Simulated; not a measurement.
**Run report: GdScSi, single-point calculation**

- system: GdScSi (I4/mmm, 6 atoms in the cell)
- method: DFT, PBE, plane waves, PAW, spin-polarised

The structure derives from a Materials Project entry. Figures and captions count atoms from 1; the log counts them from 0 in places.

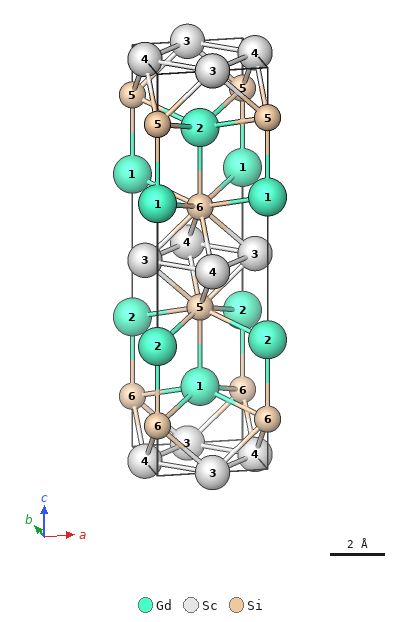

**Figure 1.** The structure (ball-and-stick view of the cell 2 times as large as that of the calculation, set on its symmetry axes, seen slightly off an axis; atoms are numbered from 1 in the order of the input). An atom can appear more than once, as a periodic image. Near neighbours in the periodic cell (some may lie outside the picture): Gd has 5 Si at 3.08 to 3.10 Å; Sc has 4 Sc at 2.99 Å and 4 Si at 2.87 Å; Si has 5 Gd at 3.08 to 3.10 Å and 4 Sc at 2.87 Å.

**Input file**
```yaml
crystal:
  lattice:
    - [-2.1124796633, 2.1124796633, 7.8037002683]
    - [2.1124796633, -2.1124796633, 7.8037002683]
    - [2.1124796633, 2.1124796633, -7.8037002683]
  atoms:
    - { symbol: Gd, position: [0.6777305157, 0.6777305157, 0.0], spin: 7.92 }
    - { symbol: Gd, position: [0.3222694843, 0.3222694843, 0.0], spin: 7.92 }
    - { symbol: Sc, position: [0.0, 0.5, 0.5], spin: 0.16 }
    - { symbol: Sc, position: [0.5, 0.0, 0.5], spin: 0.16 }
    - { symbol: Si, position: [0.87517059, 0.87517059, 0.0] }
    - { symbol: Si, position: [0.12482941, 0.12482941, 0.0] }
basis:
  ecutwfc: 420
kpoints:
  mp_grid: { grid: [10, 10, 10] }
hamiltonian:
  xc: pbe
scf:
  occupations: { method: gaussian, width: 0.05 }
  lower_state_search: "off"
  initial_density: { chi_scale: 0.3 }
output:
  forces: true
  eigenvalues: true
  stress: true
magnetization:
  spin_polarized: true
```

Machine: 8 threads of Arm Neoverse V1, 24 GiB of memory available, shared host.

Command:
```bash
dft run input.yaml --threads 8 --pin off --max-ram 14336MiB --backend cpu --events-out ev --progress --plain --runs-dir out
```

**Log**
```
basis.fft_grid_basis auto: the FFT boxes are laid along the combinations [[1, 0, 1], [0, 1, 1], [0, 0, 1]] of the cell's own vectors, 4.225, 4.225 and 8.356 Å long. The dense box has 30×30×60 points. Along the cell's own vectors, as sized, it would have 60×60×60, 4.00 times as many. Of the 16 symmetry operations that the crystal satisfies within crystal.symmetry.tolerance (time reversal apart; of a slab, those that keep its plane) the dense box along the cell's own vectors carries 16, and the one as laid loses 12 of those. basis.fft_grid_basis: typed keeps the cell's own vectors: state it where this run's energies or levels are differenced outside the engine with another run's, or held beside a run that keeps those vectors.
Engine: dft, aarch64-unknown-linux-gnu
Pseudopotentials: kind: paw
Pseudopotential: Gd, paw, valence charge 18, recommended cutoff 420 eV (normal), Gd.paw
Pseudopotential: Sc, paw, valence charge 11, recommended cutoff 420 eV (normal), Sc.paw
Pseudopotential: Si, paw, valence charge 4, recommended cutoff 420 eV (normal), Si.paw
Functional definition: PBE
  parameter kappa = 0.804
  parameter beta = 0.06672455060314922
  exchange = pbe_x(kappa = kappa, mu = beta*pi^2/3)
  correlation = pbe_c(beta = beta)
Crystal: 6 atoms, lattice volume = 139.298 Å³
Basis set: ecut = 420 eV, 2671 PW (Γ), FFT grids on a1+a3, a2+a3, a3, exchange–correlation on 60×60×120 points (8 copies of the dense FFT grid, shifted against one another)
Bands: 50, of which v1, the nominal top of the filled ones, is band 33 counted from 1 (32 counted from 0)
Symmetry: 16 space group operations
Space group: I4/mmm (ITA 139), of the structure as read, at distance tolerance 5.2e-5 Å
Magnetic group: BNS 139.531 (UNI 1191), of the structure as read, at distance tolerance 5.2e-5 Å
k-points: 102 of 1000
Non-local potential: Gd, projectors of the file, l = 0: 3, l = 1: 2, l = 2: 2, l = 3: 3
Non-local potential: Sc, projectors of the file, l = 0: 3, l = 1: 2, l = 2: 3, l = 3: 1
Non-local potential: Si, projectors of the file, l = 0: 2, l = 1: 2, l = 2: 2
PAW form: soft (Blöchl's): semilocal exchange-correlation on the pseudo side does not see the compensation charge
PAW one-centre angular grid: Gd, 590 points (default); XC on 64 Gauss nodes
PAW one-centre angular grid: Sc, 590 points (default); XC on 64 Gauss nodes
PAW one-centre angular grid: Si, 110 points (default); XC on 64 Gauss nodes
Initial density: superposition of atomic densities (chi_scale 0.3, normalization cell, long waves kept (reshape's long-wave potential 0.00 eV rms))
Starting moments: Σ|m| = 16.16 μB on 4 of 6 sites
Initial wavefunctions: pseudopotential atomic-orbital guess
Functional: x = pbe(κ = 0.804, μ = 0.2195149727645171), c = pbe(β = 0.06672455060314922)
SCF iter   1: F=—  HF=-24206.516971 eV  |F-HF|=—  |Δ(HF+E_count)|=         —  Δρ=1.63e-1 (↑1.57e-1 ↓1.63e-1)  dr2=7.88e0  dr2_m=3.23e1  M=15.421 μB ∫|m|=15.567 μB  β_m=0.30  ethr=3.10e-3  ⟨swp⟩=6.6  Hψ=43280  notcnv=0  defer=3
preconditioner: auto → Kerker (q_TF=auto, 2.409 Å⁻¹)  [metal: Δε(μ)=0.001 eV  Ē_g=6.490 eV  σ=0.050 eV  W_gap=0.02  n_scr=32 (ndim 8)  ℏωp=19.9 eV  f_vac=0.000  D(μ)=8.00/eV (n_scr^D=80)]
spin=Collinear: Kerker preconditioning applied to the charge; magnetization (m = ρ↑ − ρ↓) channel mixes plain (no charge-response kernel on spin).
SCF iter   2: F=—  HF=-24208.821427 eV  |F-HF|=—  |Δ(HF+E_count)|=    2.30e0  Δρ=1.13e-1 (↑1.13e-1 ↓1.13e-1)  dr2=1.78e0  dr2_m=1.63e1  M=15.406 μB ∫|m|=15.590 μB  β_m=0.30  ethr=3.10e-3  ⟨swp⟩=2.6  Hψ=16873  notcnv=0  defer=922
SCF iter   3: F=—  HF=-24210.155041 eV  |F-HF|=—  |Δ(HF+E_count)|=    1.33e0  Δρ=9.35e-2 (↑7.91e-2 ↓9.35e-2)  dr2=1.10e0  dr2_m=9.46e0  M=15.657 μB ∫|m|=15.902 μB  β_m=0.30  ethr=2.70e-3  ⟨swp⟩=2.4  Hψ=12586  notcnv=0  defer=924
SCF iter   4: F=—  HF=-24210.872709 eV  |F-HF|=—  |Δ(HF+E_count)|=   7.18e-1  Δρ=6.52e-2 (↑5.78e-2 ↓6.52e-2)  dr2=3.28e-1  dr2_m=4.81e0  M=15.648 μB ∫|m|=15.881 μB  β_m=0.30  ethr=1.67e-3  ⟨swp⟩=2.2  Hψ=16008  notcnv=0  defer=915
SCF iter   5: F=—  HF=-24211.260101 eV  |F-HF|=—  |Δ(HF+E_count)|=   3.87e-1  Δρ=4.63e-2 (↑4.49e-2 ↓4.63e-2)  dr2=3.17e-2  dr2_m=2.65e0  M=15.727 μB ∫|m|=15.948 μB  β_m=0.30  ethr=4.96e-4  ⟨swp⟩=2.8  Hψ=17358  notcnv=0  defer=927
SCF iter   6: F=—  HF=-24211.457320 eV  |F-HF|=—  |Δ(HF+E_count)|=   1.97e-1  Δρ=3.38e-2 (↑3.20e-2 ↓3.38e-2)  dr2=2.32e-2  dr2_m=1.38e0  M=15.722 μB ∫|m|=15.949 μB  β_m=0.30  ethr=4.80e-5  ⟨swp⟩=2.8  Hψ=21183  notcnv=0  defer=936
SCF iter   7: F=—  HF=-24211.561864 eV  |F-HF|=—  |Δ(HF+E_count)|=   1.05e-1  Δρ=2.39e-2 (↑2.32e-2 ↓2.39e-2)  dr2=1.40e-2  dr2_m=7.05e-1  M=15.721 μB ∫|m|=15.950 μB  β_m=1.00  ethr=3.51e-5  ⟨swp⟩=2.5  Hψ=19478  notcnv=0  defer=936
SCF iter   8: F=—  HF=-24211.516583 eV  |F-HF|=—  |Δ(HF+E_count)|=   4.53e-2  Δρ=1.82e-3 (↑1.82e-3 ↓1.05e-3)  dr2=7.15e-4  dr2_m=2.55e-3  M=15.696 μB ∫|m|=15.931 μB  β_m=0.30  ethr=2.13e-5  ⟨swp⟩=2.4  Hψ=18566  notcnv=0  defer=936
SCF iter   9: F=—  HF=-24211.596655 eV  |F-HF|=—  |Δ(HF+E_count)|=   8.01e-2  Δρ=1.24e-3 (↑1.24e-3 ↓8.73e-4)  dr2=2.89e-4  dr2_m=1.38e-3  M=15.708 μB ∫|m|=15.942 μB  β_m=0.30  ethr=1.08e-6  ⟨swp⟩=2.1  Hψ=18528  notcnv=0  defer=932
Mixer restart at iter 9: flushing history
spin-set hold released at iteration 9 (site moments contracting): the magnetisation degrees of freedom join the quasi-Newton model from the next iteration; the mixer history was flushed
SCF iter  10: F=—  HF=-24211.636929 eV  |F-HF|=—  |Δ(HF+E_count)|=   4.03e-2  Δρ=8.26e-4 (↑8.26e-4 ↓7.96e-4)  dr2=4.24e-4  dr2_m=7.99e-4  M=15.720 μB ∫|m|=15.953 μB  β_m=0.65  ethr=4.38e-7  ⟨swp⟩=2.0  Hψ=17436  notcnv=0  defer=932
SCF iter  11: F=—  HF=-24211.678288 eV  |F-HF|=—  |Δ(HF+E_count)|=   4.14e-2  Δρ=4.02e-4 (↑1.32e-4 ↓4.02e-4)  dr2=6.97e-4  dr2_m=4.97e-5  M=15.752 μB ∫|m|=15.985 μB  β_m=0.63  ethr=4.38e-7  ⟨swp⟩=3.0  Hψ=20413  notcnv=0  defer=933
SCF iter  12: F=—  HF=-24211.678134 eV  |F-HF|=—  |Δ(HF+E_count)|=   1.54e-4  Δρ=2.89e-4 (↑2.75e-4 ↓2.89e-4)  dr2=3.20e-4  dr2_m=4.31e-5  M=15.765 μB ∫|m|=15.999 μB  β_m=0.63  ethr=4.38e-7  ⟨swp⟩=2.0  Hψ=17794  notcnv=0  defer=933
SCF iter  13: F=—  HF=-24211.678127 eV  |F-HF|=—  |Δ(HF+E_count)|=   6.76e-6  Δρ=1.68e-4 (↑1.68e-4 ↓1.57e-4)  dr2=3.84e-5  dr2_m=2.78e-5  M=15.772 μB ∫|m|=16.005 μB  β_m=0.81  ethr=4.38e-7  ⟨swp⟩=2.1  Hψ=13276  notcnv=0  defer=932
SCF iter  14: F=—  HF=-24211.678212 eV  |F-HF|=—  |Δ(HF+E_count)|=   8.46e-5  Δρ=1.26e-4 (↑1.05e-4 ↓1.26e-4)  dr2=9.56e-6  dr2_m=1.62e-5  M=15.787 μB ∫|m|=16.020 μB  β_m=0.91  ethr=5.82e-8  ⟨swp⟩=2.1  Hψ=16018  notcnv=0  defer=932
SCF iter  15: F=—  HF=-24211.678279 eV  |F-HF|=—  |Δ(HF+E_count)|=   6.75e-5  Δρ=1.04e-4 (↑1.04e-4 ↓6.93e-5)  dr2=6.09e-6  dr2_m=8.86e-6  M=15.801 μB ∫|m|=16.035 μB  β_m=0.95  ethr=1.45e-8  ⟨swp⟩=2.6  Hψ=16451  notcnv=0  defer=932
SCF iter  16: F=—  HF=-24211.678344 eV  |F-HF|=—  |Δ(HF+E_count)|=   6.50e-5  Δρ=5.33e-5 (↑5.33e-5 ↓5.08e-5)  dr2=1.32e-5  dr2_m=2.38e-6  M=15.825 μB ∫|m|=16.059 μB  β_m=0.98  ethr=9.22e-9  ⟨swp⟩=3.0  Hψ=17679  notcnv=0  defer=932
SCF iter  17: F=—  HF=-24211.678360 eV  |F-HF|=—  |Δ(HF+E_count)|=   1.52e-5  Δρ=2.59e-5 (↑2.59e-5 ↓1.37e-5)  dr2=5.26e-6  dr2_m=2.62e-7  M=15.835 μB ∫|m|=16.070 μB  β_m=0.95  ethr=9.22e-9  ⟨swp⟩=2.4  Hψ=16255  notcnv=0  defer=932
SCF iter  18: F=—  HF=-24211.678361 eV  |F-HF|=—  |Δ(HF+E_count)|=   1.27e-6  Δρ=5.27e-6 (↑5.27e-6 ↓4.99e-6)  dr2=3.31e-7  dr2_m=1.53e-8  M=15.839 μB ∫|m|=16.073 μB  β_m=0.97  ethr=7.98e-9  ⟨swp⟩=2.0  Hψ=15408  notcnv=0  defer=932
SCF iter  19: F=-24211.678361 eV  HF=-24211.678361 eV  |F-HF|=4.18e-10  |Δ(HF+E_count)|=   7.87e-8  Δρ=1.06e-6 (↑1.06e-6 ↓9.16e-7)  dr2=4.59e-9  dr2_m=6.60e-10  M=15.839 μB ∫|m|=16.073 μB  ethr=1.52e-10  ⟨swp⟩=12.6  Hψ=52611  notcnv=0
SCF 1 converged in 19 iterations: F = -24211.678361 eV  dr2 = 4.59e-9
  greatest PAW one-centre occupation: 0.999 electrons in one spin orbital (limit 2), on the Gd atom at site 1 (counted from 0), in its partial waves of l = 0
```

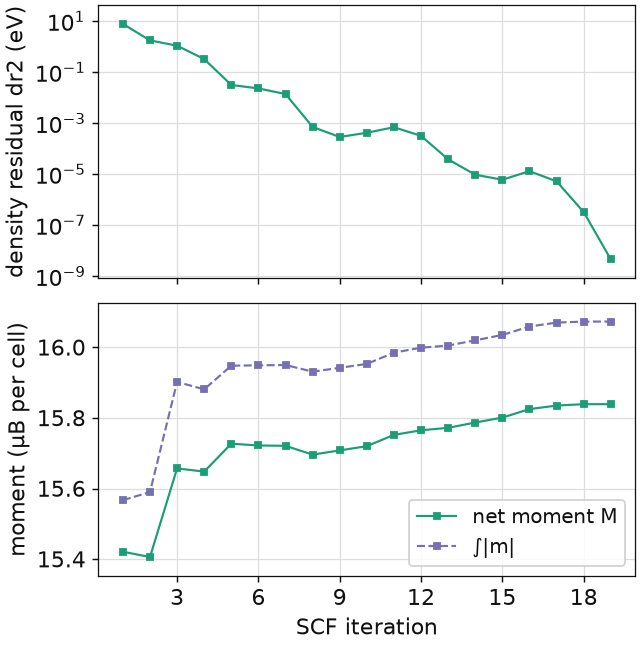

**Figure 2.** Convergence of the self-consistent field: density residual dr2 and magnetic moment against the SCF iteration. The residual comes down, with one marked jump up, by a factor of about 2, at step 16. The net moment goes from 15.4 to 15.8 μB per cell.

```
SCF converged after 19 iterations
Magnetization: 15.8391 μB (40.9195 up, 25.0805 down)
Absolute magnetization: 16.0777 μB (∫|ρ↑−ρ↓|, with the PAW one-centre terms)
Spin contamination: 0.0804 ħ² per cell (⟨S²⟩ above its minimum at these occupations)
Per-site moments (μB) at R_I (Å): [(7.2093201666514855, 1.2711296076501681), (7.209320166651488, 1.2711296076501677), (0.1672988834258269, 1.1854117141660798), (0.16729888342582577, 1.1854117141660798), (-0.0503276652306577, 1.1854117141660798), (-0.05032766523065801, 1.1854117141660798)]
Free energy (F): -24211.678361 eV
Harris-Foulkes:  -24211.678361 eV  (|F-HF|=4.18e-10)
Internal energy: -24211.672186 eV  (E = F + TS)
E sigma→0 (E₀):  -24211.675274 eV
Entropy (-TS):   -0.006175 eV (-1.029 meV/atom)
Fermi energy:    11.099643 eV
--- Per-component energies (eV) ---
  E_band       = -351.830440
  E_kinetic    = 1411.460828
  E_local      = -6137.599891  (includes V_loc(G=0)·N_el)
  E_nonlocal   = 791.856232
  E_hartree    = 2443.137323
  E_xc         = -788.472668
  E_vxc        = -861.470917  (∫ρ·V_xc dr)
  E_paw        = -15833.575920  (= ΣΔE_a)
  E_vpaw       = -442.351881  (= ΣTr[D̂ρ^β])
  E_aug_tail   = 0.000033  (compensation charges beyond the density's cutoff)
  E_ewald      = -6098.478124
  E_smearing   = -0.006175  (= −TS)
  E_closure    = 0.000000  (closes the sum)
  Σ components = -24211.678361   (vs F -24211.678361, Δ=0.00e0)
--- Forces (eV/Å), atoms counted from 1 ---
  atom   1  Gd     0.00000000    -0.00000000    -0.00413337
  atom   2  Gd    -0.00000000    -0.00000000     0.00413337
  atom   3  Sc     0.00000000     0.00000000     0.00000000
  atom   4  Sc     0.00000000     0.00000000     0.00000000
  atom   5  Si     0.00000000     0.00000000     0.00025637
  atom   6  Si     0.00000000    -0.00000000    -0.00025637
  max |Σ_I F_I| component: 3.04e-18 eV/Å
--- Stress (GPa, compression-positive) ---
       -0.003725       0.000000       0.000000
        0.000000      -0.003725      -0.000000
        0.000000      -0.000000      -0.002592
  P = ⅓ Tr σ = -0.0033 GPa (-0.033 kbar)
--- Band table (eV; the first three rows and the last of 204) ---
  k-point 0 ↑: bands = ["-38.4162", "-38.3023", "-33.9595", "-33.9338", "-17.2437", "-17.2437", "-17.0421", "-16.9175", "-16.8261", "-16.8261", "-11.4577", "-11.3943", "-11.3943", "-11.3003", "-11.2619", "-11.2619", "2.5865", "3.8974", "6.4331", "6.4462", "6.4462", "6.4530", "6.4619", "6.4619", "6.4681", "6.4748", "6.4826", "6.5019", "6.5019", "6.5037", "6.5037", "6.5121", "6.9546", "8.9743", "9.6612", "9.7255", "9.7255", "10.0868", "10.6952", "10.6952", "10.7349", "11.0061", "11.4509", "12.2068", "12.2068", "12.9813", "14.0502", "14.0502", "14.0833", "14.3172"]
  k-point 1 ↑: bands = ["-38.4107", "-38.3076", "-33.9578", "-33.9346", "-17.2508", "-17.2010", "-17.0359", "-16.9231", "-16.8743", "-16.8220", "-11.4584", "-11.4060", "-11.4039", "-11.2871", "-11.2757", "-11.2665", "2.7511", "3.9794", "6.4360", "6.4428", "6.4495", "6.4524", "6.4604", "6.4653", "6.4745", "6.4750", "6.4760", "6.5001", "6.5003", "6.5040", "6.5068", "6.5101", "7.1147", "8.9722", "9.4955", "9.5376", "9.6711", "9.8950", "10.2298", "10.3280", "10.9248", "11.4562", "11.6079", "11.8756", "12.3701", "13.1861", "13.9465", "14.0313", "14.1367", "14.1762"]
  k-point 2 ↑: bands = ["-38.3962", "-38.3216", "-33.9534", "-33.9366", "-17.2694", "-17.0880", "-17.0195", "-16.9986", "-16.9379", "-16.8110", "-11.4631", "-11.4290", "-11.4183", "-11.3076", "-11.2786", "-11.2703", "3.1800", "4.1529", "6.4432", "6.4451", "6.4512", "6.4563", "6.4580", "6.4720", "6.4734", "6.4750", "6.4831", "6.4942", "6.4983", "6.5008", "6.5047", "6.5176", "7.5460", "8.7411", "8.9460", "9.1207", "9.3762", "9.6093", "9.9495", "10.5818", "11.0719", "11.0899", "11.3824", "12.4733", "12.8050", "13.4017", "13.8087", "14.0033", "14.0177", "14.2102"]
  k-point 101 ↓: bands = ["-38.2781", "-38.1650", "-30.7791", "-30.7465", "-17.1000", "-17.1000", "-16.9051", "-16.7838", "-16.6786", "-16.6786", "-9.0501", "-9.0246", "-9.0246", "-8.8905", "-8.8699", "-8.8699", "3.0958", "3.4904", "7.5627", "9.3260", "9.7233", "9.7233", "9.8535", "10.5806", "10.9586", "10.9586", "10.9772", "11.3389", "11.6009", "11.6009", "11.6112", "11.6122", "11.6949", "11.7114", "11.7912", "11.7912", "11.8409", "11.8569", "11.8569", "11.9724", "11.9724", "12.1772", "12.6507", "13.6579", "13.6579", "13.7903", "13.8804", "13.8804", "14.2724", "14.4748"]
```

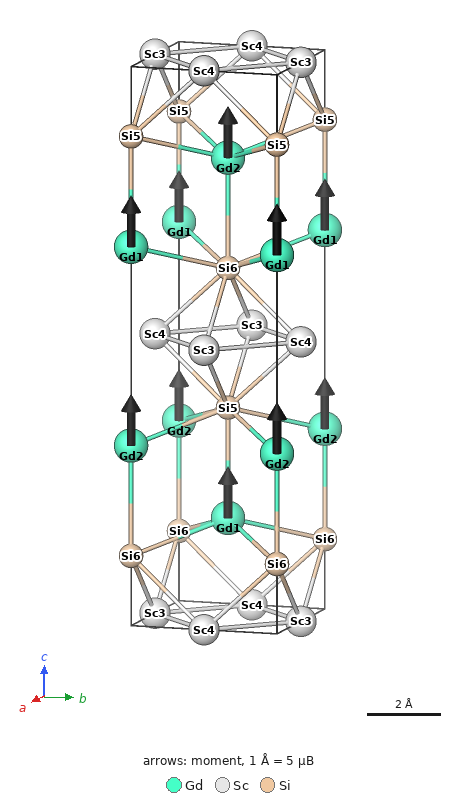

**Figure 3.** Magnetic moments of the sites as black arrows (ball-and-stick view of the cell 2 times as large as that of the calculation, set on its symmetry axes, seen slightly off an axis; atoms are numbered from 1 in the order of the input); small moments hardly show. The run is collinear, so the axis drawn is arbitrary. Site moments: Gd1, Gd2 (7.21 μB); Sc3, Sc4 (0.17 μB); Si5, Si6 (−0.05 μB). They are counted near the atoms and needn't add up to the moment of the cell.

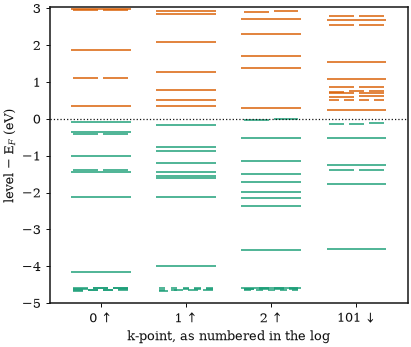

**Figure 4.** Kohn–Sham levels near the Fermi level (dotted) at the few k-points that the log prints; levels within 0.02 eV of each other stand side by side. The system is metallic on the full mesh.

**Results in brief**

```json
{"quantity": "outcome", "value": "converged"}
{"quantity": "space group (tolerance 0.01 Å)", "value": "I4/mmm (139)"}
{"quantity": "electrons treated", "value": "66"}
{"quantity": "free energy", "value": "−24211.6784 eV"}
{"quantity": "Fermi energy", "value": "11.100 eV"}
{"quantity": "gap on the k-point mesh", "value": "none (metallic)"}
{"quantity": "net moment of the cell", "value": "15.84 μB"}
{"quantity": "integrated absolute moment", "value": "16.08 μB"}
{"quantity": "pressure", "value": "0.00 GPa"}
{"quantity": "largest force (length of the vector)", "value": "0.004 eV/Å"}
{"quantity": "wall time", "value": "26 s (CPU time 3.1 min)"}
{"quantity": "peak memory", "value": "1.3 GiB"}
```

**Notes**

Settings chosen away from the usual ones: scf.initial_density.chi_scale set to 0.3.
